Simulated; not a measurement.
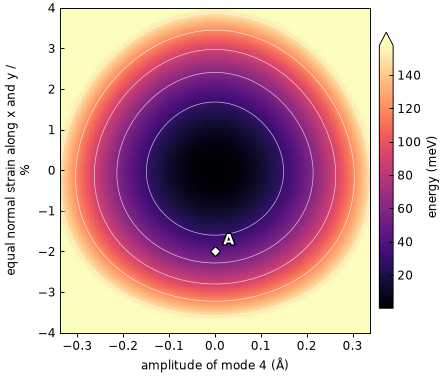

Ti3Al (P-6m2, No. 187; 4 atoms in the cell). The energy is mapped over a normal mode and a strain (zone-centre modes of the 4-atom cell of this scan) (x along [1 0 0], y along [1 2 0], z along [0 0 1] of the conventional cell). The first coordinate is: amplitude of mode 4 (102 cm⁻¹), largest displacement in the unstrained cell; the second: equal normal strain along x and y. Nothing is relaxed (the pattern is fixed in fractional coordinates). The grid has 5 × 5 points; 15 points were computed and 10 follow by symmetry. Points are written as (first, second). Energies are in meV per cell, from the lowest grid point. The calculation used DFT PBE, scalar-relativistic, plane waves, PAW. Settings: cutoff 520 eV, k-mesh 15×15×6 in the order of the run's cell vectors, gaussian smearing 0.15 eV, no spin polarisation.

In the figure: a smooth colour map with a few white contour lines, one colour for all values above the top of the scale, the point A. Between grid points the surface is interpolated.

Q: Is A at rest? If not, where is it pushed?

A: A, at (0.00 Å, −2 %), is not a stationary point. The computed force is nearly zero along the first coordinate and 47 meV for each 1 % towards larger values of the second coordinate.

PAW datasets: the set soft_1.

Run time: the run behind this (4 atoms in its input) took 15 min (wall time) on 2 threads of Arm Neoverse N1. Command: `dft run input.yaml --threads 2 --pin off --max-ram 4096MiB --backend cpu --events-out ev --progress --plain --runs-dir out`. The host was shared, and the program was a development build.
